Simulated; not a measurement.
Molecular dynamics, with input and output: C2H3F3S (part 1 of 2)

System: C2H3F3S.
Method: RKS BLYP/6-31G*.

The geometry comes from this level: PBE0-D4/def2-TZVP.

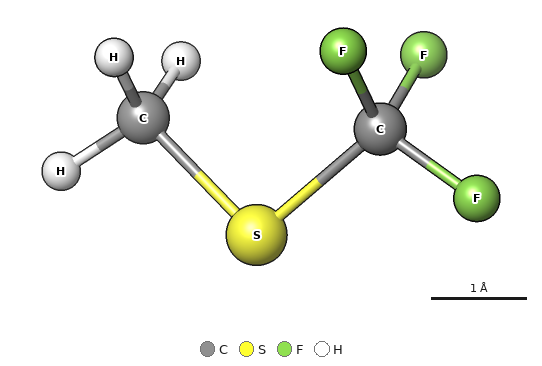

Figure 1. The input geometry (ball-and-stick view, seen at a tilt). Bond lengths as drawn: C–F 1.33 to 1.34 Å, C–H 1.09 Å and C–S 1.80 Å.

### The input
```yaml
crystal:
  periodic: [false, false, false]
  atoms:
    - {symbol: C, position_ang: [-0.264557, -1.100088, 0.810138]}
    - {symbol: S, position_ang: [1.180656, -0.334511, 0.060101]}
    - {symbol: C, position_ang: [0.352418, 1.022751, -0.776842]}
    - {symbol: F, position_ang: [-0.550054, 0.609373, -1.673643]}
    - {symbol: F, position_ang: [1.270569, 1.742003, -1.418169]}
    - {symbol: F, position_ang: [-0.296527, 1.835610, 0.064455]}
    - {symbol: H, position_ang: [0.112472, -1.958337, 1.366302]}
    - {symbol: H, position_ang: [-0.961941, -1.447420, 0.049246]}
    - {symbol: H, position_ang: [-0.754434, -0.415783, 1.501312]}
basis:
  gaussian: {orbitals: "6-31G*"}
hamiltonian: {xc: {name: BLYP}}
md: {timestep: 2 fs, n_steps: 50, ensemble: nvt_nose_hoover, temperature: 700, initial_velocities: maxwell_boltzmann, seed: 362}
```

Run as:
```bash
dft run in.yaml --threads 4 --pin off --events-out ev --progress --plain --max-ram 10444MiB
```

### What the program printed
```
Functional definition: BLYP
  name "BLYP"
  cite "Becke, Phys. Rev. A 38, 3098 (1988) doi:10.1103/PhysRevA.38.3098"
  cite "Lee, Yang & Parr, Phys. Rev. B 37, 785 (1988) doi:10.1103/PhysRevB.37.785"
  parameter beta = 0.0042
  parameter a = 0.04918
  parameter b = 0.132
  parameter c = 0.2533
  parameter d = 0.349
  exchange = b88_x(beta = beta)
  correlation = lyp_c(a = a, b = b, c = c, d = d)
1056 factors; their error is unknown
mean field evaluation 1: about -21100.2305 eV, gradient 5.6e1 eV
mean field evaluation 2: about -21090.2520 eV, gradient 8.9e1 eV
mean field evaluation 4: about -21106.2062 eV, gradient 3.8e0 eV
mean field evaluation 8: about -21106.2321 eV, gradient 5.6e-2 eV
mean field evaluation 16: about -21106.1535 eV, gradient 2.0e-4 eV
mean field -21106.15350244 eV, -775.6368349498 hartree, gradient 2.5e-5 eV, S^2 0.000000; 0 other end points of the search recorded, 0 dependent functions left out
the calculation of the forces begins
reference -21106.15373409 eV, -775.6368434631 hartree; 29, 29 occupied and 71, 71 virtual orbitals, 1056 factors
md step     0: t =     0.00 fs  T =   700.0 K  F+E_penalty+E_count = -21106.15350244 eV  E_kin = 0.633374 eV  conserved = -21105.52012844 eV  (29 SCF iters)
these checks for a lower state are left out or cut short: starts, cluster_reference, orbital_swaps, neighbouring_geometries, increment
1056 factors; their error is unknown
mean field -21105.99754398 eV, -775.6311035824 hartree, gradient 1.4e-5 eV, S^2 0.000000; 0 other end points of the search recorded, 0 dependent functions left out
the calculation of the forces begins
reference -21105.99777514 eV, -775.6311120775 hartree; 29, 29 occupied and 71, 71 virtual orbitals, 1056 factors
md step     1: t =     2.00 fs  T =   578.2 K  F+E_penalty+E_count = -21105.99754398 eV  E_kin = 0.523190 eV  conserved = -21105.47436270 eV  (30 SCF iters)
[... from here on the SCF iterations and repeated set-up lines of each step are left out, up to the last step ...]
md step     2: t =     4.00 fs  T =   511.3 K  F+E_penalty+E_count = -21105.97022232 eV  E_kin = 0.462606 eV  conserved = -21105.50769738 eV  (30 SCF iters)
md step     3: t =     6.00 fs  T =   360.0 K  F+E_penalty+E_count = -21105.80748307 eV  E_kin = 0.325709 eV  conserved = -21105.48199835 eV  (30 SCF iters)
md step     4: t =     8.00 fs  T =   328.4 K  F+E_penalty+E_count = -21105.77543542 eV  E_kin = 0.297122 eV  conserved = -21105.47876980 eV  (29 SCF iters)
md step     5: t =    10.00 fs  T =   455.4 K  F+E_penalty+E_count = -21105.91894202 eV  E_kin = 0.412042 eV  conserved = -21105.50777000 eV  (30 SCF iters)
md step     6: t =    12.00 fs  T =   458.9 K  F+E_penalty+E_count = -21105.89563991 eV  E_kin = 0.415251 eV  conserved = -21105.48185964 eV  (30 SCF iters)
md step     7: t =    14.00 fs  T =   508.3 K  F+E_penalty+E_count = -21105.96265961 eV  E_kin = 0.459912 eV  conserved = -21105.50497472 eV  (30 SCF iters)
md step     8: t =    16.00 fs  T =   457.9 K  F+E_penalty+E_count = -21105.90849312 eV  E_kin = 0.414335 eV  conserved = -21105.49724225 eV  (29 SCF iters)
md step     9: t =    18.00 fs  T =   349.3 K  F+E_penalty+E_count = -21105.79103179 eV  E_kin = 0.316021 eV  conserved = -21105.47891386 eV  (29 SCF iters)
md step    10: t =    20.00 fs  T =   391.6 K  F+E_penalty+E_count = -21105.85356665 eV  E_kin = 0.354313 eV  conserved = -21105.50404478 eV  (30 SCF iters)
md step    11: t =    22.00 fs  T =   332.0 K  F+E_penalty+E_count = -21105.78525950 eV  E_kin = 0.300386 eV  conserved = -21105.49065077 eV  (29 SCF iters)
md step    12: t =    24.00 fs  T =   295.5 K  F+E_penalty+E_count = -21105.74958906 eV  E_kin = 0.267347 eV  conserved = -21105.48899811 eV  (29 SCF iters)
md step    13: t =    26.00 fs  T =   294.2 K  F+E_penalty+E_count = -21105.75799010 eV  E_kin = 0.266164 eV  conserved = -21105.49962879 eV  (30 SCF iters)
md step    14: t =    28.00 fs  T =   234.4 K  F+E_penalty+E_count = -21105.67728463 eV  E_kin = 0.212055 eV  conserved = -21105.47408675 eV  (30 SCF iters)
md step    15: t =    30.00 fs  T =   374.9 K  F+E_penalty+E_count = -21105.82311463 eV  E_kin = 0.339204 eV  conserved = -21105.49413820 eV  (29 SCF iters)
md step    16: t =    32.00 fs  T =   497.1 K  F+E_penalty+E_count = -21105.93669835 eV  E_kin = 0.449798 eV  conserved = -21105.49924374 eV  (29 SCF iters)
md step    17: t =    34.00 fs  T =   573.2 K  F+E_penalty+E_count = -21105.98830147 eV  E_kin = 0.518623 eV  conserved = -21105.48474594 eV  (30 SCF iters)
md step    18: t =    36.00 fs  T =   628.3 K  F+E_penalty+E_count = -21106.06327432 eV  E_kin = 0.568461 eV  conserved = -21105.51303774 eV  (30 SCF iters)
md step    19: t =    38.00 fs  T =   453.2 K  F+E_penalty+E_count = -21105.86870337 eV  E_kin = 0.410045 eV  conserved = -21105.47979454 eV  (48 SCF iters)
md step    20: t =    40.00 fs  T =   389.4 K  F+E_penalty+E_count = -21105.81400921 eV  E_kin = 0.352363 eV  conserved = -21105.48516854 eV  (30 SCF iters)
md step    21: t =    42.00 fs  T =   384.4 K  F+E_penalty+E_count = -21105.83023861 eV  E_kin = 0.347785 eV  conserved = -21105.50830636 eV  (30 SCF iters)
md step    22: t =    44.00 fs  T =   290.8 K  F+E_penalty+E_count = -21105.69679253 eV  E_kin = 0.263131 eV  conserved = -21105.46167286 eV  (29 SCF iters)
md step    23: t =    46.00 fs  T =   403.9 K  F+E_penalty+E_count = -21105.85109756 eV  E_kin = 0.365429 eV  conserved = -21105.51606507 eV  (29 SCF iters)
md step    24: t =    48.00 fs  T =   356.9 K  F+E_penalty+E_count = -21105.77775468 eV  E_kin = 0.322956 eV  conserved = -21105.48794394 eV  (30 SCF iters)
md step    25: t =    50.00 fs  T =   332.3 K  F+E_penalty+E_count = -21105.74102779 eV  E_kin = 0.300678 eV  conserved = -21105.47612672 eV  (29 SCF iters)
md step    26: t =    52.00 fs  T =   493.9 K  F+E_penalty+E_count = -21105.91357583 eV  E_kin = 0.446862 eV  conserved = -21105.50582458 eV  (30 SCF iters)
md step    27: t =    54.00 fs  T =   526.5 K  F+E_penalty+E_count = -21105.92012074 eV  E_kin = 0.476344 eV  conserved = -21105.48714921 eV  (31 SCF iters)
md step    28: t =    56.00 fs  T =   588.1 K  F+E_penalty+E_count = -21105.98366881 eV  E_kin = 0.532094 eV  conserved = -21105.49973685 eV  (29 SCF iters)
md step    29: t =    58.00 fs  T =   580.4 K  F+E_penalty+E_count = -21105.97295930 eV  E_kin = 0.525174 eV  conserved = -21105.50108115 eV  (29 SCF iters)
md step    30: t =    60.00 fs  T =   440.3 K  F+E_penalty+E_count = -21105.81359291 eV  E_kin = 0.398386 eV  conserved = -21105.47309136 eV  (29 SCF iters)
md step    31: t =    62.00 fs  T =   483.1 K  F+E_penalty+E_count = -21105.87044252 eV  E_kin = 0.437106 eV  conserved = -21105.49552298 eV  (31 SCF iters)
md step    32: t =    64.00 fs  T =   482.4 K  F+E_penalty+E_count = -21105.86199716 eV  E_kin = 0.436471 eV  conserved = -21105.49235477 eV  (30 SCF iters)
md step    33: t =    66.00 fs  T =   516.3 K  F+E_penalty+E_count = -21105.87819006 eV  E_kin = 0.467185 eV  conserved = -21105.48278395 eV  (30 SCF iters)
md step    34: t =    68.00 fs  T =   571.4 K  F+E_penalty+E_count = -21105.94880728 eV  E_kin = 0.516991 eV  conserved = -21105.50912904 eV  (30 SCF iters)
md step    35: t =    70.00 fs  T =   404.1 K  F+E_penalty+E_count = -21105.75592371 eV  E_kin = 0.365603 eV  conserved = -21105.47270842 eV  (30 SCF iters)
md step    36: t =    72.00 fs  T =   387.0 K  F+E_penalty+E_count = -21105.75080430 eV  E_kin = 0.350172 eV  conserved = -21105.48727984 eV  (30 SCF iters)
md step    37: t =    74.00 fs  T =   357.4 K  F+E_penalty+E_count = -21105.73729208 eV  E_kin = 0.323389 eV  conserved = -21105.50470851 eV  (29 SCF iters)
md step    38: t =    76.00 fs  T =   253.8 K  F+E_penalty+E_count = -21105.59167419 eV  E_kin = 0.229663 eV  conserved = -21105.45636188 eV  (29 SCF iters)
md step    39: t =    78.00 fs  T =   353.3 K  F+E_penalty+E_count = -21105.73247424 eV  E_kin = 0.319640 eV  conserved = -21105.51086770 eV  (31 SCF iters)
md step    40: t =    80.00 fs  T =   265.6 K  F+E_penalty+E_count = -21105.61038087 eV  E_kin = 0.240349 eV  conserved = -21105.47195218 eV  (30 SCF iters)
md step    41: t =    82.00 fs  T =   307.0 K  F+E_penalty+E_count = -21105.64272594 eV  E_kin = 0.277760 eV  conserved = -21105.47063045 eV  (30 SCF iters)
md step    42: t =    84.00 fs  T =   499.8 K  F+E_penalty+E_count = -21105.85012015 eV  E_kin = 0.452202 eV  conserved = -21105.50904054 eV  (29 SCF iters)
md step    43: t =    86.00 fs  T =   515.1 K  F+E_penalty+E_count = -21105.80266193 eV  E_kin = 0.466096 eV  conserved = -21105.45469230 eV  (30 SCF iters)
md step    44: t =    88.00 fs  T =   675.0 K  F+E_penalty+E_count = -21106.00382029 eV  E_kin = 0.610760 eV  conserved = -21105.51952715 eV  (30 SCF iters)
md step    45: t =    90.00 fs  T =   582.5 K  F+E_penalty+E_count = -21105.88041278 eV  E_kin = 0.527018 eV  conserved = -21105.48873368 eV  (30 SCF iters)
md step    46: t =    92.00 fs  T =   412.8 K  F+E_penalty+E_count = -21105.69721542 eV  E_kin = 0.373509 eV  conserved = -21105.46614174 eV  (29 SCF iters)
md step    47: t =    94.00 fs  T =   465.2 K  F+E_penalty+E_count = -21105.77557767 eV  E_kin = 0.420953 eV  conserved = -21105.50344164 eV  (31 SCF iters)
md step    48: t =    96.00 fs  T =   376.6 K  F+E_penalty+E_count = -21105.65325510 eV  E_kin = 0.340724 eV  conserved = -21105.46757231 eV  (30 SCF iters)
md step    49: t =    98.00 fs  T =   525.5 K  F+E_penalty+E_count = -21105.81080901 eV  E_kin = 0.475491 eV  conserved = -21105.49715709 eV  (30 SCF iters)
these checks for a lower state are left out or cut short: starts, cluster_reference, orbital_swaps, neighbouring_geometries, increment
1056 factors; their error is unknown
mean field -21105.96863105 eV, -775.6300410517 hartree, gradient 1.6e-5 eV, S^2 0.000000; 0 other end points of the search recorded, 0 dependent functions left out
the calculation of the forces begins
reference -21105.96886805 eV, -775.6300497614 hartree; 29, 29 occupied and 71, 71 virtual orbitals, 1056 factors
1056 factors; their error is unknown
mean field evaluation 416: about -21105.9686 eV, gradient 3.8e-5 eV
mean field -21105.96863105 eV, -775.6300410517 hartree, gradient 2.1e-5 eV, S^2 0.000000; 1 other end points of the search recorded, 0 dependent functions left out
the calculation of the forces begins
reference -21105.96886805 eV, -775.6300497614 hartree; 29, 29 occupied and 71, 71 virtual orbitals, 1056 factors
md step    50: t =   100.00 fs  T =   699.3 K  F+E_penalty+E_count = -21105.96863105 eV  E_kin = 0.632721 eV  conserved = -21105.50706079 eV  (28 SCF iters)
```

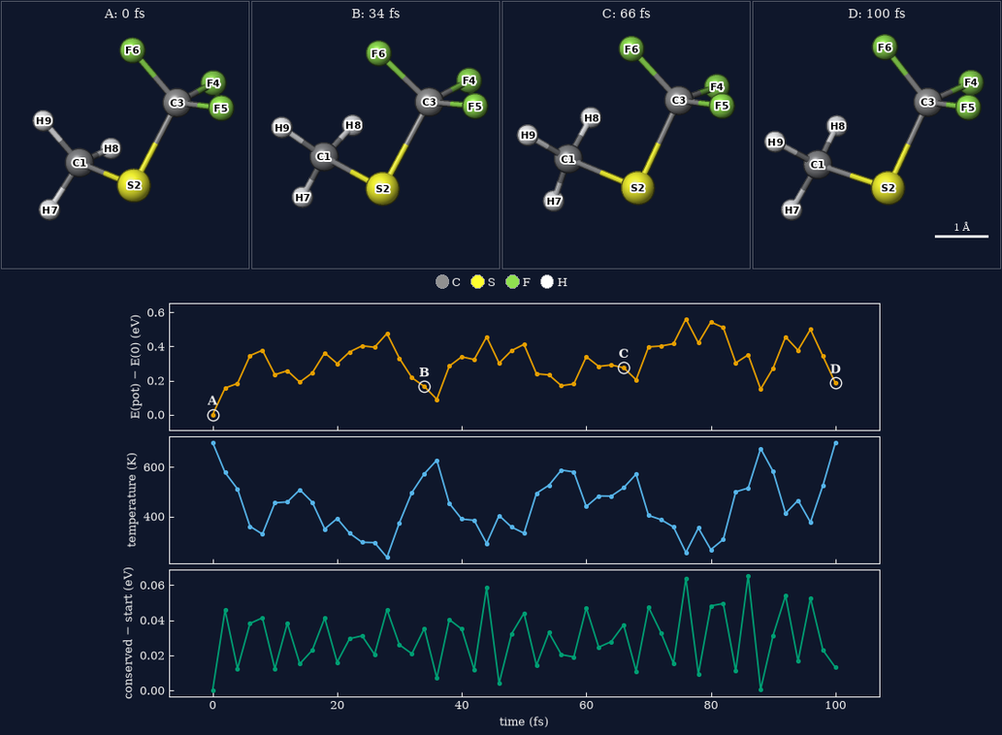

Figure 2. Frames of the molecular dynamics (ball-and-stick, seen at a tilt) above the curves, on which the letters mark them. The trajectory kept here has 51 frames over 100 fs. The temperature starts at 700 K, ranges from 234 to 700 K and averages 465 K over the second half. The potential energy ends 0.185 eV above its first value. The conserved quantity stays within 0.065 eV. After an unweighted best fit of the last frame on the first, the root-mean-square displacement is 0.30 Å.

```
Total energy: -21105.96886805 eV, -775.6300497614 hartree
Atom 0 at    -0.140935    -1.012616     1.048374 Å, force    -1.518364    -0.703060     1.780685 eV/Å
Atom 1 at     1.158303    -0.422850    -0.014465 Å, force     1.183742    -0.125670    -0.538968 eV/Å
Atom 2 at     0.308688     0.993455    -0.785739 Å, force     0.700204     1.235258    -0.218754 eV/Å
Atom 3 at    -0.477302     0.668871    -1.816358 Å, force    -0.931499    -0.678484    -0.608332 eV/Å
Atom 4 at     1.283703     1.790105    -1.301355 Å, force     0.755744     0.011469    -0.213715 eV/Å
Atom 5 at    -0.412043     1.818469     0.018268 Å, force    -0.412603    -0.435928     0.754996 eV/Å
Atom 6 at    -0.010038    -2.076905     1.458424 Å, force     0.253936     1.127581    -0.907428 eV/Å
Atom 7 at    -1.113668    -0.977741     0.497481 Å, force     0.362971    -0.060984     0.482023 eV/Å
Atom 8 at    -0.162772    -0.355377     1.958537 Å, force    -0.394130    -0.370181    -0.530506 eV/Å
Dipole moment:    -0.206576    -0.297156     0.302296 e Å
```

### Trajectory as extended XYZ (Å, eV, eV/Å), 22 of the 51 frames kept, from step=0 to step=50
```
9
Properties=species:S:1:pos:R:3:forces:R:3 step=0 time_fs=0.0 energy=-21106.15350 temperature=700.0
C    -0.2646   -1.1001    0.8101   -0.3173  -0.3014   0.2597
S     1.1807   -0.3345    0.0601    1.1572  -0.2793   0.0289
C     0.3524    1.0228   -0.7768    0.1570  -0.1989   0.1175
F    -0.5501    0.6094   -1.6736   -0.9500  -0.5443  -0.9257
F     1.2706    1.7420   -1.4182    1.0736   0.7220  -0.6659
F    -0.2965    1.8356    0.0645   -0.6722   0.8018   0.9806
H     0.1125   -1.9583    1.3663    0.0488  -0.2913   0.1991
H    -0.9619   -1.4474    0.0492   -0.2798  -0.1085  -0.2138
H    -0.7544   -0.4158    1.5013   -0.2172   0.1998   0.2197
9
Properties=species:S:1:pos:R:3:forces:R:3 step=2 time_fs=4.0 energy=-21105.97022 temperature=511.3
C    -0.2958   -1.0695    0.8046    0.1793  -0.8058   1.3739
S     1.1929   -0.3321    0.0648    0.2294  -0.3661   0.1714
C     0.3559    0.9931   -0.7776    0.6799   1.4902  -0.4604
F    -0.5596    0.6266   -1.6709   -0.7604  -0.8851  -1.1240
F     1.2915    1.7615   -1.4406    0.0223  -0.2210   0.1530
F    -0.3090    1.7996    0.0691   -0.2825   0.7239   0.9125
H     0.1429   -1.8904    1.3660    0.1844  -0.9504  -0.1503
H    -1.0183   -1.4689    0.0919   -0.1322   0.1209  -0.2399
H    -0.7658   -0.5641    1.6672   -0.1200   0.8935  -0.6362
9
Properties=species:S:1:pos:R:3:forces:R:3 step=5 time_fs=10.0 energy=-21105.91894 temperature=455.4
C    -0.3371   -1.0518    0.8320    1.3564  -1.9446   0.6884
S     1.2124   -0.3319    0.0734   -0.6213  -0.3529   0.0815
C     0.3751    0.9861   -0.7908    0.0262   1.8998  -0.7215
F    -0.5836    0.6394   -1.6829    0.2491  -0.7025  -0.6701
F     1.3216    1.7863   -1.4707   -0.9054  -0.8200   0.7800
F    -0.3307    1.7561    0.0889    0.3828   0.6001   0.3735
H     0.1657   -1.9481    1.2823   -0.5907   0.0891  -0.1674
H    -1.0870   -1.4362    0.1273    0.1232   0.3681  -0.2636
H    -0.7853   -0.5618    1.6953   -0.0202   0.8630  -0.1009
```

Cost: the run behind this (9 atoms in its input) took 38 s (wall time) on 4 threads of AMD EPYC 7B13. The host was shared with other jobs. The program was a development build.
